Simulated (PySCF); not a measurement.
# C2H6BN: geometry, NMR shifts and core binding energies

Aim: predict the NMR shifts and core binding energies of C2H6BN (`[BH3-]C#[N+]C`).

Programs: PySCF 2.14.0, with density-fitted response routines of our own. Each step states its level of theory. These are calculated values for one molecule in the gas phase, unless marked as measured. Atoms are numbered from 0 throughout.

### Step 1. The molecule as given

10 atoms, charge 0, multiplicity 1; geometry from: GFN2-xTB. The atoms were then displaced at random by about 0.01 Å, so the start is not that level's minimum.

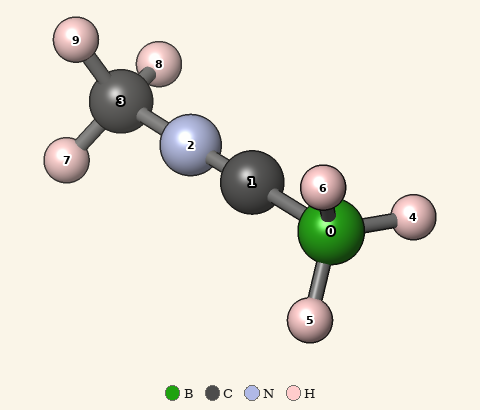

The starting geometry (boron green, carbon dark grey, nitrogen light blue, hydrogen pink), atoms numbered; sticks join atoms by distance.

### Step 2. Optimising the geometry at PBE0-D3(BJ)/def2-TZVP

Job settings and geometry (Å):

```
{"job": {"xc": "PBE0", "basis": "def2-TZVP", "d3": "d3bj", "grid": 2, "shake": 0.01, "kind": "geom"}, "charge": 0, "multiplicity": 1}
B      2.063140    -0.047430     0.041310
C      0.539350    -0.010450     0.199450
N     -0.633960     0.003650     0.320670
C     -1.964920     0.024670     0.476010
H      2.387930     1.112110     0.038250
H      2.253080    -0.548820    -1.010980
H      2.481160    -0.643390     0.961770
H     -2.450930    -0.435990    -0.396070
H     -2.346080     1.059500     0.589100
H     -2.278340    -0.534770     1.388210
```

Run with:

```sh
$ OMP_NUM_THREADS=1 python probes_run.py task.json out
```

The driver reads the jobs from task.json and runs them one after another.

**Question.** This job is followed by: GIAO PBE0/pcSseg-2 NMR shielding, non-relativistic, gas phase; delta-SCF UKS SCAN, pcX-3 on the ionised atom, pcseg-2 elsewhere, spin-free X2C. What will the session give for the following? point group; rotational constants (main isotopes); ¹³C shifts against TMS (PBE0/pcSseg-2); ¹H shifts against TMS (PBE0/pcSseg-2, means over atoms taken as alike); ¹¹B shifts against BF3·OEt2 (PBE0/pcSseg-2); ¹⁵N shifts against NH3 (PBE0/pcSseg-2); surface potential, least and greatest; C1s binding energies, SCAN/pcX-3; B1s binding energies, SCAN/pcX-3; N1s binding energies, SCAN/pcX-3.

The runs gave:

| quantity | value |
| --- | --- |
| point group | C3v |
| rotational constants (main isotopes) | 69.31, 3.52, 3.52 GHz |
| ¹³C shifts against TMS (PBE0/pcSseg-2) | 161.1, 27.4 ppm |
| ¹H shifts against TMS (PBE0/pcSseg-2, means over atoms taken as alike) | 3.22, 1.09 ppm |
| ¹¹B shifts against BF3·OEt2 (PBE0/pcSseg-2) | -58.0 ppm |
| ¹⁵N shifts against NH3 (PBE0/pcSseg-2) | 157.2 ppm |
| surface potential, least and greatest | -1.44 V and 1.86 V |
| C1s binding energies, SCAN/pcX-3 | C3 293.67, C1 292.97 eV |
| B1s binding energies, SCAN/pcX-3 | B0 193.45 eV |
| N1s binding energies, SCAN/pcX-3 | N2 406.72 eV |

What this shows: The optimisation took 10 steps and gained 0.167 eV; among the close pairs (by a distance rule), N2–C3 changed most, from 1.340 to 1.407 Å. The most deshielded hydrogen is H7, H8, H9 (mean) (hydrogen on a methyl carbon bonded to N), at 3.22 ppm: its carbon carries N, which withdraws density. At PBE0/pcSseg-2: Shielding is most anisotropic at C1 (span 358 ppm, paramagnetic term -246 ppm). C3 (methyl carbon bonded to N) binds its C1s electron 0.70 eV more tightly than C1 (nitrilium-type carbon). At SCAN/pcX-3, against 4 measured binding energies, the mean signed error is -0.35 eV.

**Sources of the measured values.**

Beach, A photoelectron spectroscopic study of bonding in inorganic and organometallic compounds, PhD thesis, LBL 1985 reports, for the gas: B1s binding energy of B0 193.6 eV; C1s binding energy of C1 293.43 eV; C1s binding energy of C3 294.06 eV; N1s binding energy of N2 407.13 eV.

Cost: 3 timed runs behind this (inputs of 10 atoms) took 21 to 81 s of wall time each, on one thread of Arm Neoverse V1. Among them: PBE0/pcSseg-2 NMR shielding, 21 s; PBE0-D3(BJ)/def2-TZVP geometry optimisation, 81 s. The times give a sense of scale, and aren't a controlled comparison. The hosts were shared with other jobs, which can slow a run.
